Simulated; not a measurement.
# Magnetic order in a calculation of GdPt₂Si₂

GdPt₂Si₂ (space group I4/mmm, No. 139). Collinear spins, LDA+U. Arrows show the moments; their direction in space is only a way to draw them. Other atoms are drawn small. Thin lines mark a cell that repeats in the calculation.

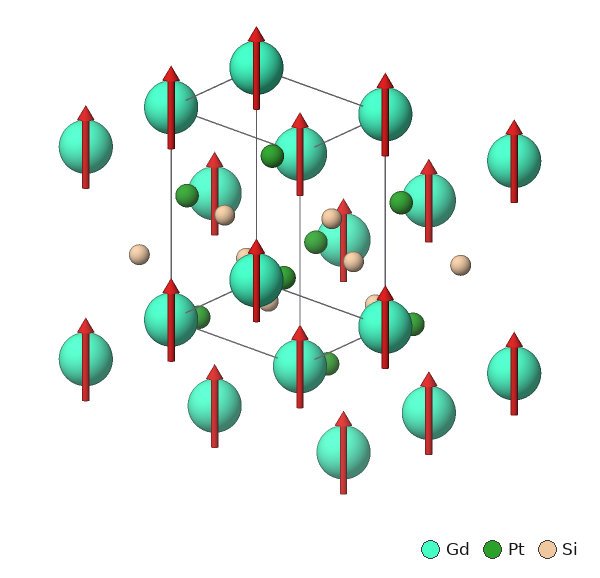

The Gd atoms carry 7.09 μB each, as the program attributes them to the atoms. The cell that ran holds one such atom, so the moments of all Gd atoms are parallel by construction. One run doesn't tell whether another order has a lower energy.

Measured cost: 45 s on 4 threads of Arm Neoverse V1, shared host (SCF, LDA+U, spin-polarised, GdSi2Pt2, 5 atoms, k-mesh 12×12×12, cutoff 420 eV).
